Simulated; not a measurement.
## ZrSe2 (P-3m1): spin-orbit coupling beyond the local functionals

How far does spin-orbit coupling move the gap of ZrSe2 (P-3m1)?

Calculated with an electronic-structure code; density functionals with and without spin-orbit coupling, plane waves, PAW.

**The experiments to reproduce.**

- Gap 1.2 eV: fundamental indirect gap, quoted from earlier experiment; bulk crystal (quoted in “Stress-Tuned Optical Transitions in Layered 1T-MX2 (M= Hf, Zr, Sn; X= S, Se) Crystals”, 2022, arxiv:2210.12074).

Most raw output is cut from this account.

## Step 1: Set-up

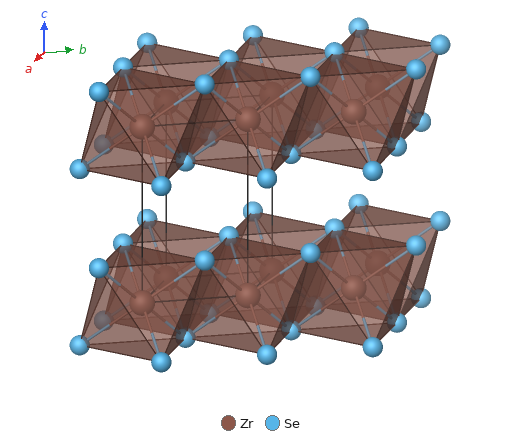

Start, viewed slightly off an axis; zirconium brown, selenium blue. 1×2×1 cells are drawn. Some periodic images of atoms are drawn too.

Geometry: measured lattice cell, ions relaxed with PBE; the structure entry is the Materials Project's. The runs that relaxed it are not among those shown.

## Step 2: HSE06, 6×6×2 mesh

This step: DFT, HSE06, plane waves, PAW; PAW set soft_1.

input.yaml reads:

```yaml
crystal:
  lattice:
    - [3.766, 0.0, 0.0]
    - [-1.883, 3.261452, 0.0]
    - [0.0, 0.0, 6.15]
  atoms:
    - { symbol: Zr, position: [0.0, 0.0, 0.0] }
    - { symbol: Se, position: [0.6666666667, 0.3333333333, 0.7419461872] }
    - { symbol: Se, position: [0.3333333333, 0.6666666667, 0.2580538128] }
kpoints:
  mp_grid: { grid: [6, 6, 2] }
  band_path:
    path:
      - [0.0, 0.0, 0.0]
      - [0.49999998, 3.0e-08, 0.0]
      - [0.33333332, 0.33333337, 0.0]
      - [0.0, 0.0, 0.5]
      - [0.49999998, 3.0e-08, 0.5]
      - [0.33333332, 0.33333337, 0.5]
    npoints: 1
hamiltonian:
  xc: hse06
  pseudopotentials: { kind: paw, paw: { folder: soft_1 } }
scf:
  occupations: { method: fixed }
  n_extra_bands: 5
output:
  eigenvalues: true
```

Command:

```bash
$ dft run input.yaml --threads 3 --pin off --max-ram 92160MiB --backend cuda --events-out ev --progress --plain --runs-dir out --devices 1 --max-vram 13GiB
```

Wall time 16 s (1 × NVIDIA H100 80GB HBM3 (shared by 6 runs) with 3 threads of AMD EPYC 7R13 (Zen 3), shared host); peak memory 1.3 GiB.

Numbers from this step:

```
gap                     : 0.8483 eV
valence top at          : Γ
conduction bottom at    : L
least direct gap        : 1.777 eV
exact-exchange fraction : 0.25
```

The gap is indirect, with the least direct gap 0.93 eV higher.

## Step 3: HSE06+SOC, 6×6×2 mesh

Spin-orbit coupling can split or shift the edges; a non-collinear run measures by how much.

This step: DFT, HSE06 with spin-orbit coupling, plane waves, PAW; PAW set soft_1.

Changes to input.yaml since step 2:

```diff
@@ -22,6 +22,9 @@
   xc: hse06
-  pseudopotentials: { kind: paw, paw: { folder: soft_1 } }
+  pseudopotentials: { kind: paw_fr, paw: { folder: soft_1 } }
 scf:
-  occupations: { method: fixed }
-  n_extra_bands: 5
+  occupations: { method: fermi_dirac, width: 0.02 }
+  n_extra_bands: 10
+magnetization:
+  noncollinear: true
+  spin_orbit: true
 output:
```

Elapsed: 53 s, on 1 × NVIDIA H100 80GB HBM3 (shared by 6 runs) with 3 threads; peak memory 1.9 GiB.

This step gave:

* gap: 0.6869 eV
* valence top at: Γ
* conduction bottom at: L
* least direct gap: 1.597 eV
* exact-exchange fraction: 0.25

The gap stands −0.16 eV against HSE06.

## Step 4: Together

Times are wall times on 1 × NVIDIA H100 80GB HBM3 (shared by 6 runs) with 3 threads of AMD EPYC 7R13 (Zen 3), shared host, good to a factor of about two.

| level | gap (eV) | with coupling (eV) | change (eV) | time | with coupling |
| --- | --- | --- | --- | --- | --- |
| HSE06 | 0.85 | 0.69 | −0.16 | 16 s | 53 s |

## Step 5: Summary of results

```json
{
 "HSE06": "0.85 eV",
 "HSE06+SOC": "0.69 eV"
}
```

What this shows: Spin-orbit coupling changes the gap by −0.16 eV and the least direct gap by −0.18 eV. Against experiment, by HSE06+SOC: the gap of 0.69 eV lies −0.51 eV from the measured 1.2 eV (indirect, quoted 2022). The lattice is static and excitons are left out.

[Paths, hosts, dates, memory and timing lines, banners, echoed tables and standing remarks are left out of the program output.]

[Logs are printed without paths, hosts, clocks, repeated set-up lines and the standing remarks that a program may print on its own settings, such as how far it seeks lower states.]

[Runs of the session that timed out or met a known fault of the program may be left out.]

[Cells called generated may have been cut or substituted from an entry of the Crystallography Open Database or the Materials Project.]

[Hosts, paths, dates, database ids (printed as entryN), source tags and the programs' standing remarks are cut or masked in the printed files.]
